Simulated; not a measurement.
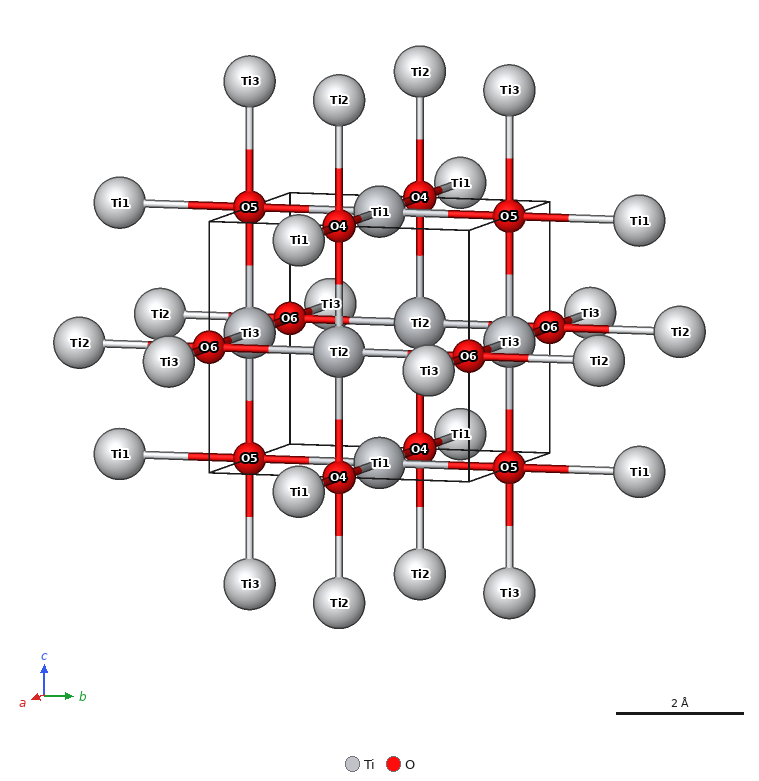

Figure 1. The structure as given in the input (ball-and-stick view of the cell of the calculation, seen slightly off an axis; neighbours outside the cell are drawn fainter; atoms are numbered from 1 in the order of the input). An atom can appear more than once, as a periodic image. Near neighbours in the periodic cell (some may lie outside the picture): Ti has 4 O at 2.01 to 2.16 Å; O has 4 Ti at 2.01 to 2.16 Å.

# Run report: TiO, geometry relaxation (part 1 of 2)

The run: geometry relaxation of TiO (6 atoms in the cell). Method and program: DFT r2SCAN+U, scalar-relativistic, plane waves, PAW, Ueff = 4 eV on Ti d, spin-polarised.

The structure derives from a Materials Project entry. Figures and captions count atoms from 1; the log counts them from 0 in places.

Input file
```yaml
crystal:
  lattice:
    - [4.3142892345, 0.0, 0.0]
    - [0.0, 4.3142892345, 0.0]
    - [0.0, 0.0, 4.0109698683]
  atoms:
    - { symbol: Ti, position: [0.5, 0.5, 0.0], spin: 1.33 }
    - { symbol: Ti, position: [0.0, 0.5, 0.5], spin: -0.69 }
    - { symbol: Ti, position: [0.5, 0.0, 0.5], spin: -0.69 }
    - { symbol: O, position: [0.0, 0.5, 0.0] }
    - { symbol: O, position: [0.5, 0.0, 0.0] }
    - { symbol: O, position: [0.0, 0.0, 0.5] }
basis:
  ecutwfc: 500
kpoints:
  mp_grid: { grid: [6, 6, 8] }
hamiltonian:
  xc: r2scan
  hubbard: { sites: [{ species: Ti, l: d, u_eff: 4.0 }] }
scf:
  occupations: { method: gaussian, width: 0.02 }
output:
  forces: true
  stress: true
  eigenvalues: true
  populations: true
magnetization:
  spin_polarized: true
relax:
  adjacent_minimum: "off"
  f_tol: 0.005
  max_steps: 80
  cell: { stress_tol: 0.05 }
```

Machine: 2 threads of Arm Neoverse V1, 24 GiB of memory available, shared host.

Launch command:
```bash
dft run input.yaml --threads 2 --pin off --max-ram 5120MiB --backend cpu --events-out ev --progress --plain --runs-dir out
```

Output
```
Ti: projections on atomic orbitals take those of the free atom [Ne] 3s2 3p6 3d2 4s2, of charge +0.00 (hamiltonian.pseudopotentials.projection_atoms); the dataset's partial waves leave at most 4.1e-7 of an orbital's norm unspanned inside its sphere
O: projections on atomic orbitals take those of the free atom [He] 2s2 2p4, of charge +0.00 (hamiltonian.pseudopotentials.projection_atoms); the dataset's partial waves leave at most 1.9e-8 of an orbital's norm unspanned inside its sphere
Engine: dft, aarch64-unknown-linux-gnu
Pseudopotentials: kind: paw
Pseudopotential: Ti, paw, valence charge 12, recommended cutoff 500 eV (meta_gga), Ti.paw
Pseudopotential: O, paw, valence charge 6, recommended cutoff 500 eV (meta_gga), O.paw
Functional definition: r2SCAN
  parameter k0 = 0.174
  parameter k1 = 0.065
  parameter a1 = 4.9479
  exchange = r2scan_x(k0 = k0, k1 = k1, a1 = a1)
  correlation = r2scan_c
Crystal: 6 atoms, lattice volume = 74.657 Å³
Basis set: ecut = 500 eV, 1895 PW (Γ), exchange–correlation on 128×128×120 points (64 copies of the dense FFT grid, shifted against one another)
Bands: 35, of which v1, the nominal top of the filled ones, is band 27 counted from 1 (26 counted from 0)
Symmetry: 16 space group operations
Space group: P4/mmm (ITA 123), of the structure as read, at distance tolerance 4.2e-5 Å
Magnetic group: BNS 123.339 (UNI 999), of the structure as read, at distance tolerance 4.2e-5 Å
k-points: 50 of 288
Non-local potential: Ti, projectors of the file, l = 0: 3, l = 1: 2, l = 2: 3, l = 3: 1
Non-local potential: O, projectors of the file, l = 0: 2, l = 1: 2, l = 2: 1
PAW form: soft (Blöchl's): semilocal exchange-correlation on the pseudo side does not see the compensation charge
PAW frozen core: Ti, regenerated for the run's functional (the file was generated under x = pbe(κ = 0.804, μ = 0.2195149727645171), c = pbe(β = 0.06672455060314922))
PAW frozen core: O, regenerated for the run's functional (the file was generated under x = pbe(κ = 0.804, μ = 0.2195149727645171), c = pbe(β = 0.06672455060314922))
PAW one-centre angular grid: Ti, 590 points (default); XC on 160 Gauss nodes
PAW one-centre angular grid: O, 302 points (default); XC on 160 Gauss nodes
Initial density: superposition of atomic densities (chi_scale 0.1, normalization cell, long waves kept (reshape's long-wave potential 0.04 eV rms))
Starting moments: Σ|m| = 2.71 μB on 3 of 6 sites
Initial wavefunctions: pseudopotential atomic-orbital guess
Functional: x = r2scan, c = r2scan; τ floored in thin density (d = 2e-4 eV/Å³)
SCF iter   1: F=—  HF=-9215.193919 eV  |F-HF|=—  |Δ(HF+E_count)|=         —  Δρ=4.21e-2 (↑4.21e-2 ↓3.59e-2)  dr2=5.17e0  dr2_τ=4.27e-2  dr2_m=1.42e-1  M=0.489 μB ∫|m|=2.612 μB  β_m=0.30  ethr=3.10e-3  ⟨swp⟩=6.1  Hψ=14229  notcnv=0  defer=1
preconditioner: auto → Kerker (q_TF=auto, 2.585 Å⁻¹)  [metal: Δε(μ)=0.008 eV  Ē_g=8.882 eV  σ=0.020 eV  W_gap=0.22  n_scr=18 (ndim 8)  ℏωp=23.5 eV  f_vac=0.000  D(μ)=3.58/eV (n_scr^D=30)]
spin=Collinear: Kerker preconditioning applied to the charge; magnetization (m = ρ↑ − ρ↓) channel mixes plain (no charge-response kernel on spin).
SCF iter   2: F=—  HF=-9215.627806 eV  |F-HF|=—  |Δ(HF+E_count)|=   4.34e-1  Δρ=2.52e-2 (↑2.52e-2 ↓2.30e-2)  dr2=1.76e0  dr2_τ=1.63e-2  dr2_m=8.08e-2  M=0.069 μB ∫|m|=2.665 μB  β_m=0.30  ethr=3.10e-3  ⟨swp⟩=2.1  Hψ=5262  notcnv=0  defer=253  κ⁻¹=1.0e0(r=1)
preconditioner: auto → Resta (q_TF=auto, 2.585 Å⁻¹)  ε∞=7.6  [insulator: Δε(μ)=0.040 eV  Ē_g=9.130 eV  σ=0.020 eV  W_gap=0.56  n_scr=18 (ndim 8)  ℏωp=23.5 eV  f_vac=0.000  D(μ)=1.48/eV (n_scr^D=6)  ε∞_Penn≈7.6]
spin=Collinear: Resta preconditioning applied to the charge; magnetization (m = ρ↑ − ρ↓) channel mixes plain (no charge-response kernel on spin).
SCF iter   3: F=—  HF=-9216.091105 eV  |F-HF|=—  |Δ(HF+E_count)|=   4.63e-1  Δρ=1.93e-2 (↑1.93e-2 ↓1.62e-2)  dr2=9.18e-1  dr2_τ=4.57e-3  dr2_m=7.25e-2  M=-0.018 μB ∫|m|=2.800 μB  β_m=1.00  ethr=3.10e-3  ⟨swp⟩=2.1  Hψ=4015  notcnv=0  defer=255  κ⁻¹=5.1e-2(r=2)
SCF iter   4: F=—  HF=-9216.433937 eV  |F-HF|=—  |Δ(HF+E_count)|=   3.43e-1  Δρ=7.88e-3 (↑7.19e-3 ↓7.88e-3)  dr2=1.48e-1  dr2_τ=2.04e-3  dr2_m=1.75e-2  M=-0.078 μB ∫|m|=3.043 μB  β_m=1.00  ethr=1.70e-3  ⟨swp⟩=2.2  Hψ=6703  notcnv=0  defer=224  κ⁻¹=1.2e-2(r=3)
SCF iter   5: F=—  HF=-9216.658389 eV  |F-HF|=—  |Δ(HF+E_count)|=   2.24e-1  Δρ=6.00e-3 (↑6.00e-3 ↓5.41e-3)  dr2=3.64e-2  dr2_τ=1.11e-3  dr2_m=1.01e-2  M=-0.002 μB ∫|m|=3.219 μB  β_m=1.00  ethr=2.74e-4  ⟨swp⟩=2.4  Hψ=5735  notcnv=0  defer=220  κ⁻¹=3.5e-3(r=4)
SCF iter   6: F=—  HF=-9216.851857 eV  |F-HF|=—  |Δ(HF+E_count)|=   1.93e-1  Δρ=3.54e-3 (↑2.92e-3 ↓3.54e-3)  dr2=1.43e-2  dr2_τ=2.81e-4  dr2_m=3.18e-3  M=0.000 μB ∫|m|=3.327 μB  β_m=1.00  ethr=6.73e-5  ⟨swp⟩=2.5  Hψ=6640  notcnv=0  defer=251  κ⁻¹=8.6e-4(r=5)
SCF iter   7: F=—  HF=-9216.978253 eV  |F-HF|=—  |Δ(HF+E_count)|=   1.26e-1  Δρ=1.88e-3 (↑1.29e-3 ↓1.88e-3)  dr2=2.34e-3  dr2_τ=9.00e-5  dr2_m=9.39e-4  M=0.000 μB ∫|m|=3.385 μB  β_m=0.30  ethr=2.65e-5  ⟨swp⟩=2.8  Hψ=6881  notcnv=0  defer=232
Mixer restart at iter 7: flushing history
spin-set hold released at iteration 7 (site moments contracting): the magnetisation degrees of freedom join the quasi-Newton model from the next iteration; the mixer history was flushed
SCF iter   8: F=—  HF=-9219.017982 eV  |F-HF|=—  |Δ(HF+E_count)|=         —  Δρ=2.87e-2 (↑6.57e-3 ↓2.87e-2)  dr2=3.04e-1  dr2_τ=1.14e-2  dr2_m=1.58e-1  M=0.000 μB ∫|m|=3.702 μB  β_m=1.00  ethr=4.33e-6  ⟨swp⟩=2.3  Hψ=5145  notcnv=0  defer=229
Mixer restart at iter 8: flushing history
SCF iter   9: F=—  HF=-9217.691578 eV  |F-HF|=—  |Δ(HF+E_count)|=    1.33e0  Δρ=5.65e-3 (↑5.65e-3 ↓4.91e-3)  dr2=4.86e-2  dr2_τ=2.07e-3  dr2_m=1.92e-3  M=0.000 μB ∫|m|=3.698 μB  β_m=0.30  ethr=9.26e-5  ⟨swp⟩=3.6  Hψ=8233  notcnv=0  defer=234
SCF iter  10: F=—  HF=-9217.688186 eV  |F-HF|=—  |Δ(HF+E_count)|=   3.39e-3  Δρ=2.98e-3 (↑2.98e-3 ↓2.81e-3)  dr2=1.45e-2  dr2_τ=3.07e-4  dr2_m=1.19e-3  M=0.000 μB ∫|m|=3.697 μB  β_m=0.30  ethr=9.00e-5  ⟨swp⟩=2.3  Hψ=6065  notcnv=0  defer=203  κ⁻¹=1.0e0(r=1)
SCF iter  11: F=—  HF=-9217.689549 eV  |F-HF|=—  |Δ(HF+E_count)|=   1.36e-3  Δρ=1.76e-3 (↑1.46e-3 ↓1.76e-3)  dr2=6.09e-3  dr2_τ=6.69e-5  dr2_m=5.71e-4  M=0.000 μB ∫|m|=3.696 μB  β_m=0.30  ethr=2.69e-5  ⟨swp⟩=2.0  Hψ=4901  notcnv=0  defer=204  κ⁻¹=5.1e-2(r=2)
Mixer restart at iter 11: flushing history
SCF iter  12: F=—  HF=-9214.151606 eV  |F-HF|=—  |Δ(HF+E_count)|=         —  Δρ=2.71e-3 (↑2.71e-3 ↓1.66e-3)  dr2=7.87e-3  dr2_τ=2.11e-4  dr2_m=1.04e-3  M=0.000 μB ∫|m|=3.705 μB  β_m=1.00  ethr=1.13e-5  ⟨swp⟩=4.4  Hψ=9789  notcnv=0  defer=192
Mixer restart at iter 12: flushing history
SCF iter  13: F=—  HF=-9217.692588 eV  |F-HF|=—  |Δ(HF+E_count)|=    3.54e0  Δρ=3.31e-3 (↑3.27e-3 ↓3.31e-3)  dr2=2.59e-2  dr2_τ=7.17e-4  dr2_m=5.45e-4  M=0.000 μB ∫|m|=3.693 μB  β_m=0.30  ethr=9.26e-5  ⟨swp⟩=2.9  Hψ=6436  notcnv=0  defer=197
SCF iter  14: F=—  HF=-9217.689301 eV  |F-HF|=—  |Δ(HF+E_count)|=   3.29e-3  Δρ=1.55e-3 (↑1.55e-3 ↓1.33e-3)  dr2=4.24e-3  dr2_τ=9.14e-5  dr2_m=3.38e-4  M=0.000 μB ∫|m|=3.692 μB  β_m=0.30  ethr=4.80e-5  ⟨swp⟩=2.1  Hψ=5385  notcnv=0  defer=193  κ⁻¹=1.0e0(r=1)
SCF iter  15: F=—  HF=-9217.690124 eV  |F-HF|=—  |Δ(HF+E_count)|=   8.23e-4  Δρ=8.41e-4 (↑8.41e-4 ↓4.66e-4)  dr2=3.57e-4  dr2_τ=9.66e-6  dr2_m=1.69e-4  M=0.000 μB ∫|m|=3.691 μB  β_m=0.30  ethr=7.85e-6  ⟨swp⟩=2.0  Hψ=5440  notcnv=0  defer=193  κ⁻¹=3.7e-2(r=2)
SCF iter  16: F=—  HF=-9217.690748 eV  |F-HF|=—  |Δ(HF+E_count)|=   6.25e-4  Δρ=5.88e-4 (↑5.88e-4 ↓3.49e-4)  dr2=1.91e-4  dr2_τ=5.08e-6  dr2_m=9.12e-5  M=0.000 μB ∫|m|=3.689 μB  β_m=0.30  ethr=6.62e-7  ⟨swp⟩=2.0  Hψ=4981  notcnv=0  defer=193  κ⁻¹=5.6e-3(r=3)
SCF iter  17: F=—  HF=-9217.691231 eV  |F-HF|=—  |Δ(HF+E_count)|=   4.83e-4  Δρ=1.49e-4 (↑1.28e-4 ↓1.49e-4)  dr2=2.60e-5  dr2_τ=4.41e-7  dr2_m=8.42e-6  M=0.000 μB ∫|m|=3.686 μB  β_m=0.30  ethr=3.54e-7  ⟨swp⟩=2.2  Hψ=6461  notcnv=0  defer=193  κ⁻¹=7.7e-5(r=4)
SCF iter  18: F=—  HF=-9217.691243 eV  |F-HF|=—  |Δ(HF+E_count)|=   1.20e-5  Δρ=7.47e-5 (↑7.47e-5 ↓4.53e-5)  dr2=6.84e-6  dr2_τ=1.06e-7  dr2_m=1.44e-6  M=0.000 μB ∫|m|=3.686 μB  β_m=0.30  ethr=4.81e-8  ⟨swp⟩=2.2  Hψ=5106  notcnv=0  defer=193  κ⁻¹=2.3e-5(r=5)
SCF iter  19: F=—  HF=-9217.691246 eV  |F-HF|=—  |Δ(HF+E_count)|=         —  Δρ=3.73e-5 (↑3.73e-5 ↓2.19e-5)  dr2=1.74e-6  dr2_τ=3.25e-8  dr2_m=3.34e-7  M=0.000 μB ∫|m|=3.685 μB  β_m=1.00  ethr=1.27e-8  ⟨swp⟩=2.0  Hψ=4709  notcnv=0  defer=193
Mixer restart at iter 19: flushing history
SCF iter  20: F=—  HF=-9216.540911 eV  |F-HF|=—  |Δ(HF+E_count)|=         —  Δρ=1.54e-2 (↑1.54e-2 ↓6.53e-4)  dr2=2.37e-1  dr2_τ=3.86e-3  dr2_m=3.97e-2  M=-0.042 μB ∫|m|=3.488 μB  ethr=9.26e-5  ⟨swp⟩=2.5  Hψ=5364  notcnv=0  defer=181
Mixer restart at iter 20: flushing history
SCF iter  21: F=—  HF=-9217.691245 eV  |F-HF|=—  |Δ(HF+E_count)|=         —  Δρ=3.56e-5 (↑3.56e-5 ↓2.12e-5)  dr2=1.65e-6  dr2_τ=3.02e-8  dr2_m=2.88e-7  M=0.000 μB ∫|m|=3.685 μB  β_m=0.30  ethr=3.22e-9  ⟨swp⟩=5.1  Hψ=11598  notcnv=0  defer=164
SCF iter  22: F=—  HF=-9217.691246 eV  |F-HF|=—  |Δ(HF+E_count)|=   3.11e-7  Δρ=2.55e-5 (↑2.55e-5 ↓1.96e-5)  dr2=1.05e-6  dr2_τ=1.17e-8  dr2_m=2.00e-7  M=0.000 μB ∫|m|=3.685 μB  β_m=0.30  ethr=3.05e-9  ⟨swp⟩=1.0  Hψ=4304  notcnv=0  defer=164  κ⁻¹=1.0e0(r=1)
SCF iter  23: F=—  HF=-9217.691246 eV  |F-HF|=—  |Δ(HF+E_count)|=         —  Δρ=1.32e-5 (↑1.25e-5 ↓1.32e-5)  dr2=4.12e-7  dr2_τ=4.00e-9  dr2_m=6.97e-8  M=0.000 μB ∫|m|=3.685 μB  β_m=1.00  ethr=1.95e-9  ⟨swp⟩=2.1  Hψ=4551  notcnv=0  defer=164
Mixer restart at iter 23: flushing history
SCF iter  24: F=—  HF=-9216.362103 eV  |F-HF|=—  |Δ(HF+E_count)|=         —  Δρ=2.81e-2 (↑8.12e-6 ↓2.81e-2)  dr2=3.46e-1  dr2_τ=1.09e-2  dr2_m=1.35e-1  M=0.000 μB ∫|m|=3.454 μB  ethr=9.26e-5  ⟨swp⟩=2.4  Hψ=4923  notcnv=0  defer=173
Mixer restart at iter 24: flushing history
SCF iter  25: F=—  HF=-9217.691246 eV  |F-HF|=—  |Δ(HF+E_count)|=         —  Δρ=1.32e-5 (↑1.14e-5 ↓1.32e-5)  dr2=4.03e-7  dr2_τ=3.64e-9  dr2_m=6.23e-8  M=0.000 μB ∫|m|=3.685 μB  β_m=0.30  ethr=7.63e-10  ⟨swp⟩=4.0  Hψ=10636  notcnv=0  defer=164
SCF iter  26: F=—  HF=-9217.691246 eV  |F-HF|=—  |Δ(HF+E_count)|=   3.89e-8  Δρ=1.01e-5 (↑1.01e-5 ↓1.01e-5)  dr2=2.78e-7  dr2_τ=1.97e-9  dr2_m=4.24e-8  M=0.000 μB ∫|m|=3.685 μB  β_m=0.30  ethr=7.46e-10  ⟨swp⟩=1.1  Hψ=4308  notcnv=0  defer=164  κ⁻¹=1.0e0(r=1)
SCF iter  27: F=-9217.691246 eV  HF=-9217.691246 eV  |F-HF|=6.19e-9  |Δ(HF+E_count)|=   7.46e-8  Δρ=3.74e-6 (↑3.74e-6 ↓2.50e-6)  dr2=3.93e-8  dr2_τ=4.33e-10  dr2_m=2.69e-9  M=0.000 μB ∫|m|=3.685 μB  ethr=1.85e-10  ⟨swp⟩=8.6  Hψ=16976  notcnv=0
SCF 1 converged in 27 iterations: F = -9217.691246 eV  dr2 = 3.93e-8
  greatest PAW one-centre occupation: 1.004 electrons in one spin orbital (limit 2), on the Ti atom at site 0 (counted from 0), in its partial waves of l = 1
relax step   1: F+E_penalty+E_count = -9217.69124625 eV  Δ(F+E_penalty+E_count) = +0.000e0 eV  max|allowed force component| = 3.063e-29 eV/Å  Δτ_max = 0.0000 Å  P = +0.057 GPa  Ω = 74.657 Å³  (27 SCF iters, dr2 threshold 1.00e-7 eV, accepted)
Crystal: 6 atoms, lattice volume = 74.678 Å³
Initial density: handed on by an earlier stage of this run
Starting moments: Σ|m| = 2.71 μB on 3 of 6 sites; this step starts from the density that it was given
Initial wavefunctions: those handed on with the density
iter 1 solved again at ethr=2.07e-9 eV; its pass at ethr=3.10e-3 eV (dr2=1.12e-6 eV) is discarded
SCF iter   1: F=—  HF=-9217.691232 eV  |F-HF|=—  |Δ(HF+E_count)|=         —  Δρ=1.73e-5 (↑1.73e-5 ↓1.51e-5)  dr2=9.20e-7  dr2_τ=8.45e-7  dr2_m=6.31e-8  M=0.000 μB ∫|m|=3.685 μB  β_m=0.30  ethr=2.07e-9  ⟨swp⟩=2.0  Hψ=17795  notcnv=0
preconditioner: auto → Resta (q_TF=auto, 2.585 Å⁻¹)  ε∞=6.5  [insulator: Δε(μ)=0.667 eV  Ē_g=10.029 eV  σ=0.020 eV  W_gap=1.00  n_scr=18 (ndim 8)  ℏωp=23.5 eV  f_vac=0.018  D(μ)=0.00/eV (n_scr^D=0)  ε∞_Penn≈6.5]
spin=Collinear: Resta preconditioning applied to the charge; magnetization (m = ρ↑ − ρ↓) channel mixes plain (no charge-response kernel on spin).
SCF iter   2: F=—  HF=-9217.691235 eV  |F-HF|=—  |Δ(HF+E_count)|=   3.51e-6  Δρ=1.26e-5 (↑1.26e-5 ↓1.19e-5)  dr2=6.25e-7  dr2_τ=6.38e-9  dr2_m=2.50e-8  M=0.000 μB ∫|m|=3.685 μB  β_m=0.30  ethr=1.70e-9  ⟨swp⟩=2.0  Hψ=5751  notcnv=0  κ⁻¹=1.0e0(r=1)
SCF iter   3: F=—  HF=-9217.691235 eV  |F-HF|=—  |Δ(HF+E_count)|=   2.73e-8  Δρ=6.64e-6 (↑6.64e-6 ↓6.58e-6)  dr2=2.90e-7  dr2_τ=2.02e-9  dr2_m=6.56e-9  M=0.000 μB ∫|m|=3.685 μB  β_m=0.30  ethr=1.16e-9  ⟨swp⟩=2.2  Hψ=4598  notcnv=0  κ⁻¹=1.4e-1(r=2)
SCF iter   4: F=—  HF=-9217.691235 eV  |F-HF|=—  |Δ(HF+E_count)|=   4.04e-8  Δρ=3.56e-6 (↑3.48e-6 ↓3.56e-6)  dr2=8.10e-8  dr2_τ=5.31e-10  dr2_m=5.55e-10  M=0.000 μB ∫|m|=3.685 μB  β_m=0.30  ethr=5.37e-10  ⟨swp⟩=2.3  Hψ=4574  notcnv=0  κ⁻¹=2.4e-2(r=3)
SCF iter   5: F=-9217.691235 eV  HF=-9217.691235 eV  |F-HF|=5.51e-9  |Δ(HF+E_count)|=   2.22e-8  Δρ=2.37e-6 (↑2.37e-6 ↓2.31e-6)  dr2=1.23e-8  dr2_τ=4.02e-10  dr2_m=1.02e-9  M=0.000 μB ∫|m|=3.685 μB  ethr=3.24e-11  ⟨swp⟩=2.8  Hψ=11705  notcnv=0
SCF 2 converged in 5 iterations: F = -9217.691235 eV  dr2 = 1.23e-8
relax step   2: F+E_penalty+E_count = -9217.69123513 eV  Δ(F+E_penalty+E_count) = +1.112e-5 eV  max|allowed force component| = 2.958e-29 eV/Å  Δτ_max = 0.0000 Å  P = +0.010 GPa  Ω = 74.678 Å³  energy of the carried Pulay correction = -1.569e-5 eV  (5 SCF iters, dr2 threshold 1.75e-8 eV, accepted)
Initial wavefunctions: pseudopotential atomic-orbital guess (no wavefunctions were taken with the density)
iter 1 solved again at ethr=4.71e-9 eV; its pass at ethr=3.10e-3 eV (dr2=2.54e-6 eV) is discarded
```
